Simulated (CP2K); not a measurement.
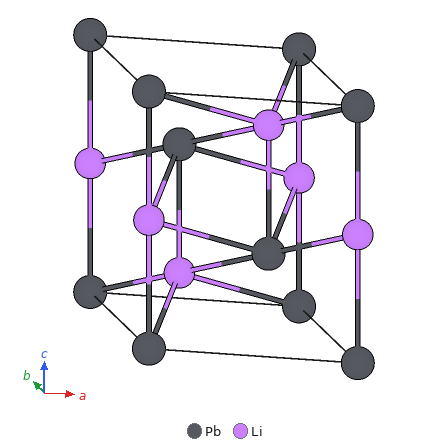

System: LiPb, space group R-3m (No. 166). The picture shows the conventional cell.

Structure:
```
CELL_PARAMETERS angstrom
3.54184 0.00000 0.00000
0.03093 3.54171 0.00000
0.03093 0.03067 3.54157
ATOMIC_POSITIONS crystal
Pb 0.00000 0.00000 0.00000
Li 0.50000 0.50000 0.50000
```

How it was computed, with CP2K 2026.2: DFT in Gaussian orbitals with a plane-wave density, no spin polarisation; energies at scaled volumes of the given cell, shape and fractions fixed, counted from the fit's minimum, third-order Birch-Murnaghan fit. Level: PBE.

k mesh 8×8×8; occupations Fermi–Dirac; smearing width 0.05 eV; potentials GTH PBE with UZH TZVP basis; density cutoff 8163 eV; program settings ngrids 5, basis sets Pb TZVP-MOLOPT-PBE-GTH-q4, basis sets Li TZVP-MOLOPT-PBE-GTH-q1, cutoff ry 600 Ry, rel cutoff ry 60 Ry.

Predict the energy and pressure against volume. The volume takes the values 20.88, 21.32, 21.77, 22.21, 22.66, 23.10, 23.55 Å³/atom.

A third-order Birch–Murnaghan fit gives V0 = 23.23 Å³/atom, B0 = 31.6 GPa and B′ = 4.1. The energy is 28.19 meV/atom at volume 20.88 Å³/atom and 0.40 meV/atom at 23.55 Å³/atom; the lowest computed point is at volume 23.10 Å³/atom (0.08 meV/atom). The pressure falls from 4.21 GPa at volume 20.88 Å³/atom to −0.41 GPa at 23.55 Å³/atom, and changes sign near 23.24 Å³/atom.

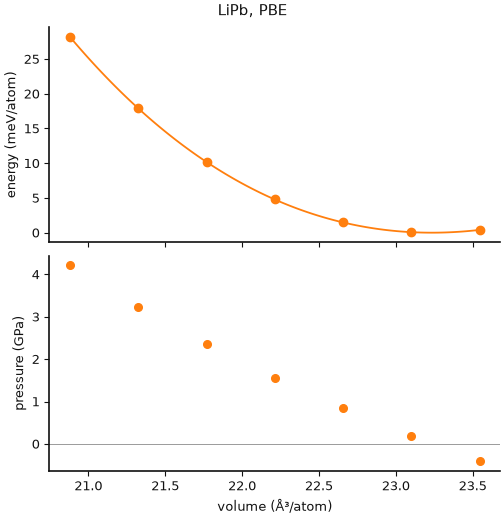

Note: spin-orbit coupling left out, heavy elements; shape and atomic fractions are frozen while scaling, which makes layered, chain and framework solids too stiff.

Run time: the PBE equation of state behind this (2 atoms in its input) took 2 min of wall time on one thread of Intel Xeon Platinum 8488C (Sapphire Rapids). The host was shared with other jobs.
